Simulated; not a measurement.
**Zr$_{15}$MoS$_{48}$: geometry relaxation (part 1 of 4)**

System: Zr$_{15}$MoS$_{48}$ (defect cell, 64 atoms in the cell).
Method: DFT PBE, scalar-relativistic, plane waves, PAW, spin-polarised.

The structure derives from a Materials Project entry.

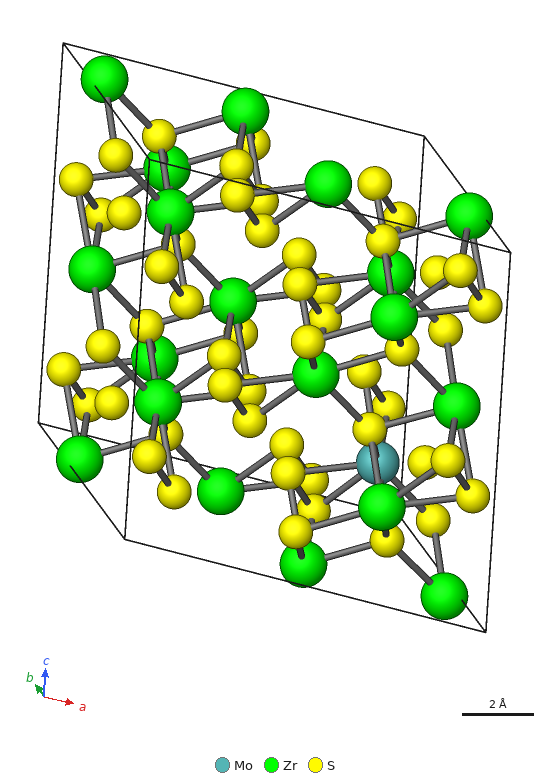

Figure 1. The input geometry (ball-and-stick view of the cell of the calculation, seen slightly off an axis). An atom can appear more than once, as a periodic image.

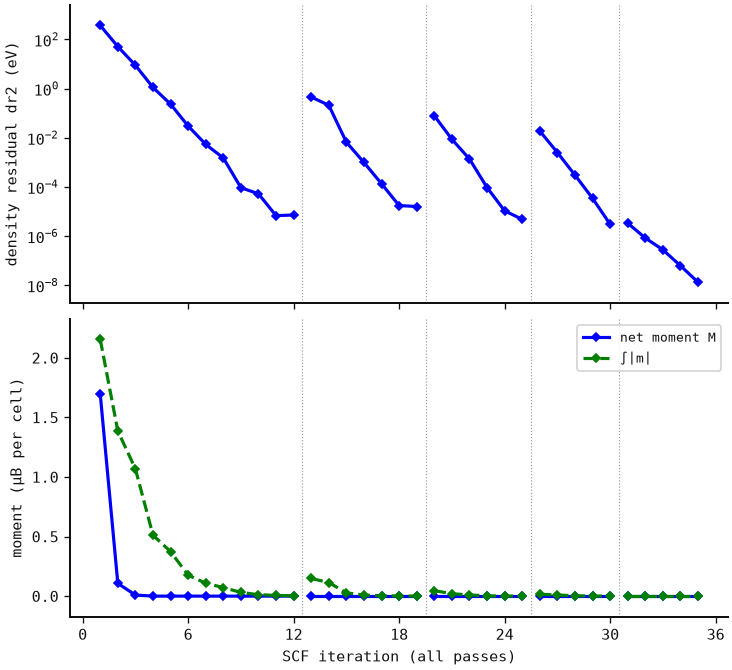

Figure 2. Convergence of the self-consistent field: density residual dr2 and magnetic moment against the SCF iteration. The dotted lines part the SCF passes of the relaxation: geometry steps, rejected trials and re-solves on a re-selected basis. The 5 passes take 5 to 12 iterations each, 35 in all. The net moment goes from 1.7 to 0.0 μB per cell, and ∫|m| falls to zero.

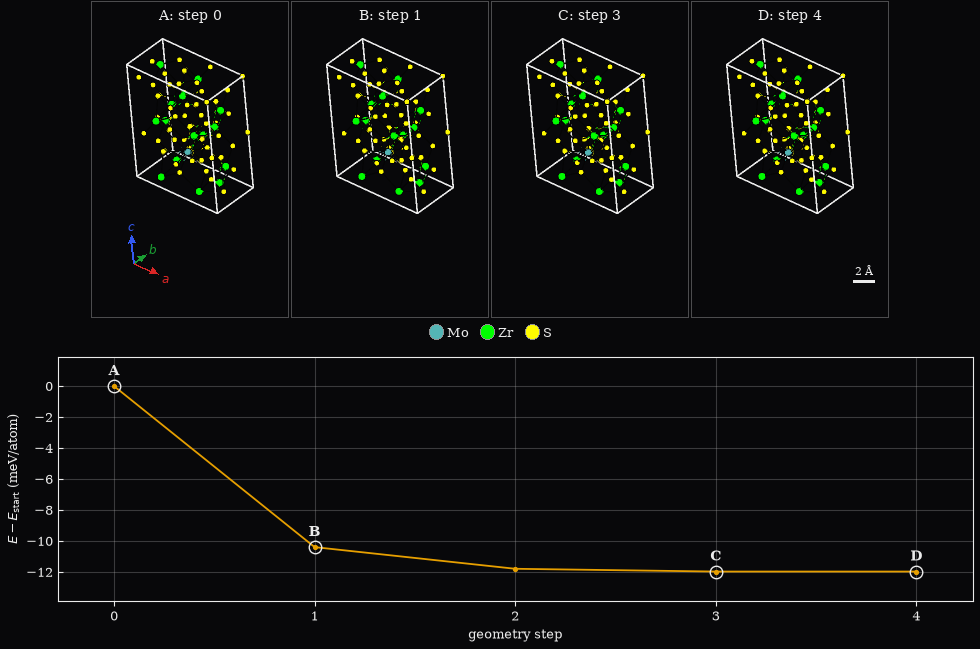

Figure 3. Frames of the relaxation (ball-and-stick view of the cell of the calculation (origin shifted), seen slightly off an axis) above the curves, on which the letters mark them (the first geometry is step 0 here and step 1 in the log).

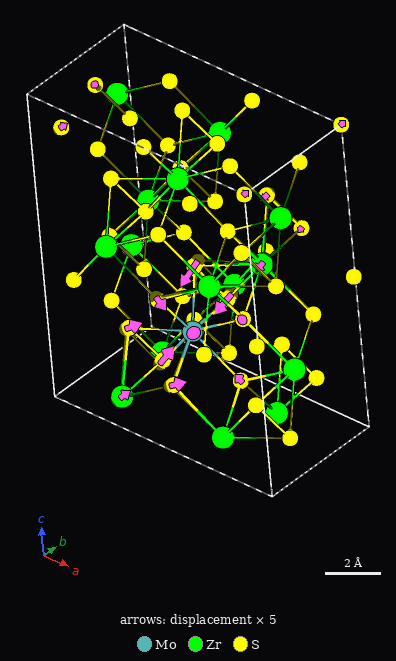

Figure 4. Start (faint) and end (solid) with the displacements as pink arrows, magnified 5 times (ball-and-stick view of the cell of the calculation (origin shifted), seen slightly off an axis). After 4 geometry steps the energy has fallen by 12.0 meV per atom. Largest force component: 1.2 eV/Å at the start, 0.041 eV/Å at the end. S51 moves most: 0.25 Å. By element the largest moves are S 0.25 Å, Mo 0.15 Å, Zr 0.11 Å. The cell doesn't change. Among the contacts that change: Mo1–S41 2.802 → 2.611 Å, Zr4–S41 2.690 → 2.836 Å, Mo1–S33 2.662 → 2.520 Å, Mo1–S48 2.740 → 2.614 Å. Among the angles that change: Zr7–S33–Zr9 105.9° → 102.5°, Zr4–S41–Zr11 104.8° → 101.4°, Mo1–S48–Zr8 140.6° → 143.8°. (Atoms are counted from 1 in the order of the input.)

The input that produced these results follows, with the program's output.

## The input
```yaml
crystal:
  lattice:
    - [-3.990267, 3.651625, -9.120816]
    - [-6.366702, 3.651625, 9.120816]
    - [10.356969, 7.303249, 0.0]
  atoms:
    - { symbol: Mo, position: [0.7893749665, 0.4449142757, 0.2582962795], spin: 0.5 }
    - { symbol: Zr, position: [0.290417, 0.942203, 0.25869] }
    - { symbol: Zr, position: [0.040417, 0.692203, 0.50869] }
    - { symbol: Zr, position: [0.540417, 0.192203, 0.50869] }
    - { symbol: Zr, position: [0.290417, 0.942203, 0.75869] }
    - { symbol: Zr, position: [0.790417, 0.442203, 0.75869] }
    - { symbol: Zr, position: [0.540417, 0.192203, 0.00869] }
    - { symbol: Zr, position: [0.040417, 0.692203, 0.00869] }
    - { symbol: Zr, position: [0.709583, 0.057797, 0.24131] }
    - { symbol: Zr, position: [0.209583, 0.557797, 0.24131] }
    - { symbol: Zr, position: [0.959583, 0.307797, 0.49131] }
    - { symbol: Zr, position: [0.459583, 0.807797, 0.49131] }
    - { symbol: Zr, position: [0.209583, 0.557797, 0.74131] }
    - { symbol: Zr, position: [0.709583, 0.057797, 0.74131] }
    - { symbol: Zr, position: [0.459583, 0.807797, 0.99131] }
    - { symbol: Zr, position: [0.959583, 0.307797, 0.99131] }
    - { symbol: S, position: [0.880981, 0.056887, 0.406066] }
    - { symbol: S, position: [0.380981, 0.556887, 0.406066] }
    - { symbol: S, position: [0.130981, 0.306887, 0.656066] }
    - { symbol: S, position: [0.630981, 0.806887, 0.656066] }
    - { symbol: S, position: [0.380981, 0.556887, 0.906066] }
    - { symbol: S, position: [0.880981, 0.056887, 0.906066] }
    - { symbol: S, position: [0.630981, 0.806887, 0.156066] }
    - { symbol: S, position: [0.130981, 0.306887, 0.156066] }
    - { symbol: S, position: [0.6224432057, 0.4441959895, 0.0912108036], spin: 0.5 }
    - { symbol: S, position: [0.119019, 0.943113, 0.093934] }
    - { symbol: S, position: [0.872172415, 0.6960991975, 0.3459660792], spin: 0.5 }
    - { symbol: S, position: [0.369019, 0.193113, 0.343934] }
    - { symbol: S, position: [0.119019, 0.943113, 0.593934] }
    - { symbol: S, position: [0.619019, 0.443113, 0.593934] }
    - { symbol: S, position: [0.369019, 0.193113, 0.843934] }
    - { symbol: S, position: [0.869019, 0.693113, 0.843934] }
    - { symbol: S, position: [0.7715132703, 0.2224592173, 0.1186474735], spin: 0.5 }
    - { symbol: S, position: [0.279431, 0.726637, 0.121966] }
    - { symbol: S, position: [0.0289215463, 0.4785653247, 0.3687376867], spin: 0.5 }
    - { symbol: S, position: [0.529431, 0.976637, 0.371966] }
    - { symbol: S, position: [0.279431, 0.726637, 0.621966] }
    - { symbol: S, position: [0.779431, 0.226637, 0.621966] }
    - { symbol: S, position: [0.529431, 0.976637, 0.871966] }
    - { symbol: S, position: [0.029431, 0.476637, 0.871966] }
    - { symbol: S, position: [0.7180293319, 0.2740892692, 0.3817786863] }
    - { symbol: S, position: [0.220569, 0.773363, 0.378034] }
    - { symbol: S, position: [0.970569, 0.523363, 0.628034] }
    - { symbol: S, position: [0.470569, 0.023363, 0.628034] }
    - { symbol: S, position: [0.220569, 0.773363, 0.878034] }
    - { symbol: S, position: [0.720569, 0.273363, 0.878034] }
    - { symbol: S, position: [0.470569, 0.023363, 0.128034] }
    - { symbol: S, position: [0.9704448571, 0.5228400199, 0.1275094937] }
    - { symbol: S, position: [0.521893624, 0.3465264791, 0.1957798454], spin: 0.5 }
    - { symbol: S, position: [0.019748, 0.84356, 0.193346] }
    - { symbol: S, position: [0.775082887, 0.5962931801, 0.4485580418], spin: 0.5 }
    - { symbol: S, position: [0.269748, 0.09356, 0.443346] }
    - { symbol: S, position: [0.019748, 0.84356, 0.693346] }
    - { symbol: S, position: [0.519748, 0.34356, 0.693346] }
    - { symbol: S, position: [0.269748, 0.09356, 0.943346] }
    - { symbol: S, position: [0.769748, 0.59356, 0.943346] }
    - { symbol: S, position: [0.980252, 0.15644, 0.306654] }
    - { symbol: S, position: [0.480252, 0.65644, 0.306654] }
    - { symbol: S, position: [0.230252, 0.40644, 0.556654] }
    - { symbol: S, position: [0.730252, 0.90644, 0.556654] }
    - { symbol: S, position: [0.480252, 0.65644, 0.806654] }
    - { symbol: S, position: [0.980252, 0.15644, 0.806654] }
    - { symbol: S, position: [0.730252, 0.90644, 0.056654] }
    - { symbol: S, position: [0.230252, 0.40644, 0.056654] }
magnetization:
  spin_polarized: true
basis:
  ecutwfc: 420
  fft_grid_basis: typed
kpoints:
  mp_grid: { grid: [1, 1, 1] }
hamiltonian:
  xc: pbe
  pseudopotentials: { kind: paw }
scf:
  occupations: { method: gaussian, width: 0.05 }
output:
  forces: true
  stress: false
  eigenvalues: false
  bader: false
  write_density: false
  volumetric_format: npy
  populations: true
relax:
  adjacent_minimum: "off"
  max_steps: 30
  f_tol: 0.05
```

Launch command:
```bash
dft run input.yaml --threads 8 --pin off --max-ram 16384MiB --backend cpu --events-out ev --progress --plain --runs-dir out
```

## The program's output
```
settings of this run that can trade accuracy for cost: output.eigenvalues: false. Do not mix this run's numbers with those of runs without the same settings; the input reference describes each key
Engine: dft, aarch64-unknown-linux-gnu
Pseudopotentials: kind: paw
Pseudopotential: Mo, paw, valence charge 14, recommended cutoff 420 eV (normal), Mo.paw
Pseudopotential: Zr, paw, valence charge 12, recommended cutoff 420 eV (normal), Zr.paw
Pseudopotential: S, paw, valence charge 6, recommended cutoff 420 eV (normal), S.paw
Functional definition: PBE
  parameter kappa = 0.804
  parameter beta = 0.06672455060314922
  exchange = pbe_x(kappa = kappa, mu = beta*pi^2/3)
  correlation = pbe_c(beta = beta)
Crystal: 64 atoms, lattice volume = 1379.788 Å³
Basis set: ecut = 420 eV, 27007 PW (Γ), exchange–correlation on 144×160×180 points (8 copies of the dense FFT grid, shifted against one another)
Bands: 307, of which v1, the nominal top of the filled ones, is band 241 counted from 1 (240 counted from 0)
Symmetry: 1 space group operations
Space group: P1 (ITA 1), of the structure as read, at distance tolerance 1.1e-4 Å
Magnetic group: BNS 1.1 (UNI 1), of the structure as read, at distance tolerance 1.1e-4 Å
k-points: 1
Non-local potential: Mo, projectors of the file, l = 0: 3, l = 1: 2, l = 2: 2, l = 3: 1
Non-local potential: Zr, projectors of the file, l = 0: 3, l = 1: 2, l = 2: 2, l = 3: 2
Non-local potential: S, projectors of the file, l = 0: 2, l = 1: 2, l = 2: 2
PAW form: soft (Blöchl's): semilocal exchange-correlation on the pseudo side does not see the compensation charge
PAW one-centre angular grid: Mo, 590 points (default); XC on 64 Gauss nodes
PAW one-centre angular grid: Zr, 590 points (default); XC on 64 Gauss nodes
PAW one-centre angular grid: S, 110 points (default); XC on 64 Gauss nodes
Initial density: superposition of atomic densities (chi_scale 0.1, normalization cell, long waves kept (reshape's long-wave potential 0.51 eV rms))
Starting moments: Σ|m| = 3.5 μB on 7 of 64 sites
Initial wavefunctions: pseudopotential atomic-orbital guess
Functional: x = pbe(κ = 0.804, μ = 0.2195149727645171), c = pbe(β = 0.06672455060314922)
SCF iter   1: F=—  HF=-111114.451472 eV  |F-HF|=—  |Δ(HF+E_count)|=         —  Δρ=3.45e-2 (↑3.45e-2 ↓3.26e-2)  dr2=3.70e2  dr2_m=1.72e-1  M=1.698 μB ∫|m|=2.156 μB  β_m=0.30  ethr=3.10e-3  ⟨swp⟩=6.0  Hψ=2364  notcnv=0  defer=1
Mixer restart at iter 1: flushing history
preconditioner: auto → Resta (q_TF=auto, 2.290 Å⁻¹)  ε∞=6.5  [insulator: Δε(μ)=0.051 eV  Ē_g=8.056 eV  σ=0.050 eV  W_gap=0.52  n_scr=284 (ndim 8)  ℏωp=18.8 eV  f_vac=0.007  D(μ)=25.09/eV (n_scr^D=138)  ε∞_Penn≈6.5]
spin=Collinear: Resta preconditioning applied to the charge; magnetization (m = ρ↑ − ρ↓) channel mixes plain (no charge-response kernel on spin).
SCF iter   2: F=—  HF=-111093.153771 eV  |F-HF|=—  |Δ(HF+E_count)|=    2.13e1  Δρ=1.66e-2 (↑1.66e-2 ↓1.60e-2)  dr2=5.11e1  dr2_m=1.78e-1  M=0.107 μB ∫|m|=1.386 μB  β_m=0.37  ethr=3.10e-3  ⟨swp⟩=4.5  Hψ=1589  notcnv=0  defer=120
SCF iter   3: F=—  HF=-111086.416618 eV  |F-HF|=—  |Δ(HF+E_count)|=    6.74e0  Δρ=9.45e-3 (↑9.45e-3 ↓9.16e-3)  dr2=8.87e0  dr2_m=5.78e-2  M=0.009 μB ∫|m|=1.068 μB  β_m=0.56  ethr=3.10e-3  ⟨swp⟩=4.5  Hψ=1706  notcnv=0  defer=120
SCF iter   4: F=—  HF=-111086.477724 eV  |F-HF|=—  |Δ(HF+E_count)|=   6.11e-2  Δρ=3.95e-3 (↑3.00e-3 ↓3.95e-3)  dr2=1.11e0  dr2_m=1.56e-2  M=0.000 μB ∫|m|=0.512 μB  β_m=0.60  ethr=1.84e-3  ⟨swp⟩=6.0  Hψ=1215  notcnv=0  defer=116
SCF iter   5: F=—  HF=-111086.585083 eV  |F-HF|=—  |Δ(HF+E_count)|=   1.07e-1  Δρ=1.70e-3 (↑1.40e-3 ↓1.70e-3)  dr2=2.33e-1  dr2_m=5.34e-3  M=0.000 μB ∫|m|=0.373 μB  β_m=0.80  ethr=2.30e-4  ⟨swp⟩=4.5  Hψ=1026  notcnv=0  defer=116
SCF iter   6: F=—  HF=-111086.617028 eV  |F-HF|=—  |Δ(HF+E_count)|=         —  Δρ=6.13e-4 (↑5.85e-4 ↓6.13e-4)  dr2=2.99e-2  dr2_m=1.60e-3  M=0.000 μB ∫|m|=0.176 μB  β_m=0.80  ethr=4.84e-5  ⟨swp⟩=3.5  Hψ=1115  notcnv=0  defer=116
SCF iter   7: F=—  HF=-111086.623339 eV  |F-HF|=—  |Δ(HF+E_count)|=   6.31e-3  Δρ=3.75e-4 (↑3.75e-4 ↓2.03e-4)  dr2=5.37e-3  dr2_m=4.14e-4  M=0.000 μB ∫|m|=0.108 μB  β_m=0.82  ethr=6.20e-6  ⟨swp⟩=2.5  Hψ=1102  notcnv=0  defer=116
SCF iter   8: F=—  HF=-111086.625971 eV  |F-HF|=—  |Δ(HF+E_count)|=   2.63e-3  Δρ=1.61e-4 (↑1.60e-4 ↓1.61e-4)  dr2=1.50e-3  dr2_m=1.94e-4  M=0.000 μB ∫|m|=0.072 μB  β_m=0.89  ethr=1.11e-6  ⟨swp⟩=3.5  Hψ=1146  notcnv=0  defer=116
SCF iter   9: F=—  HF=-111086.626717 eV  |F-HF|=—  |Δ(HF+E_count)|=   7.46e-4  Δρ=6.10e-5 (↑5.19e-5 ↓6.10e-5)  dr2=9.27e-5  dr2_m=3.19e-5  M=0.000 μB ∫|m|=0.031 μB  β_m=0.94  ethr=3.12e-7  ⟨swp⟩=3.0  Hψ=1081  notcnv=0  defer=116
SCF iter  10: F=—  HF=-111086.626776 eV  |F-HF|=—  |Δ(HF+E_count)|=   5.90e-5  Δρ=2.83e-5 (↑2.83e-5 ↓2.69e-5)  dr2=5.22e-5  dr2_m=5.20e-6  M=0.000 μB ∫|m|=0.012 μB  β_m=0.93  ethr=1.92e-8  ⟨swp⟩=4.0  Hψ=1100  notcnv=0  defer=116
SCF iter  11: F=—  HF=-111086.626783 eV  |F-HF|=—  |Δ(HF+E_count)|=   6.39e-6  Δρ=1.24e-5 (↑1.24e-5 ↓1.20e-5)  dr2=6.75e-6  dr2_m=1.29e-6  M=0.000 μB ∫|m|=0.006 μB  β_m=0.96  ethr=1.08e-8  ⟨swp⟩=3.0  Hψ=1081  notcnv=0  defer=116
SCF iter  12: F=-111086.626777 eV  HF=-111086.626783 eV  |F-HF|=6.42e-6  |Δ(HF+E_count)|=   7.20e-7  Δρ=9.64e-6 (↑5.38e-6 ↓9.64e-6)  dr2=7.18e-6  dr2_m=1.50e-7  M=0.000 μB ∫|m|=0.003 μB  ethr=1.40e-9  ⟨swp⟩=1.0  Hψ=1756  notcnv=0
WARN: the starting moments were not kept: the SCF closed with an absolute magnetisation of 3.1e-3 μB, where they sum to 3.5 μB in size (7 sites). That is at most 0.1 of that sum. Measured as dr2_m measures the in/out step, that magnetisation stands 1.0e-6 eV from none, at or under the dr2_threshold of 6.3e-5 eV: it is no larger than a step whose dr2_m would equal this threshold. The system may hold no moment; this SCF shows only that its start led to no more than that. To try another start: raise the starting moments (crystal.atoms[].spin, magnetization.per_species, magnetization.initial_magnetization, or on a non-collinear deck that types none of these the spinor_matrix: blocks that start its atoms; where the total moment is fixed, keep their sum and leave initial_magnetization as it is; typed ones take the place of any that the run laid by itself, positive ones on a crystal's lanthanoids without a Hubbard term where scf.initial_density.shell_occupations: [] is typed) or, if the notice of its spin-set hold's release reads "site moments contracting" or "site moments show no strong build", lengthen the hold (scf.mixing.spin_hold: { on: { confirm: 4 } }). Each may lead to a state that holds a moment. A second SCF, from the converged charge density, with the starting moments and any scf.initial_density.shell_occupations laid on it anew, would have followed, and was not run: the deck does not ask for one (magnetization.retry_lost_moments is false, the default). To let it run, set magnetization.retry_lost_moments: true and run the deck again, where that key's refused combinations let it; where memory then withholds it, that run's warning says so.
SCF 1 converged in 12 iterations: F = -111086.626777 eV  dr2 = 7.18e-6
  greatest PAW one-centre occupation: 0.998 electrons in one spin orbital (limit 2), on the Mo atom at site 0 (counted from 0), in its partial waves of l = 0
relax step   1: F+E_penalty+E_count = -111086.62677703 eV  Δ(F+E_penalty+E_count) = +0.000e0 eV  max|allowed force component| = 1.245e0 eV/Å  Δτ_max = 0.0000 Å  (12 SCF iters, dr2 threshold 6.25e-5 eV, accepted)
Initial density: handed on by an earlier stage of this run
Starting moments: Σ|m| = 3.5 μB on 7 of 64 sites; this step starts from the density that it was given
Initial wavefunctions: those handed on with the density
iter 1 solved again at ethr=9.20e-5 eV; its pass at ethr=3.10e-3 eV (dr2=4.44e-1 eV) is discarded
```

Time and hardware: the run behind this (64 atoms in its input) took 59 s of wall time on 8 threads of Arm Neoverse V1, with a peak memory of 2.6 GiB. The host was shared with other jobs. The program was a development build.
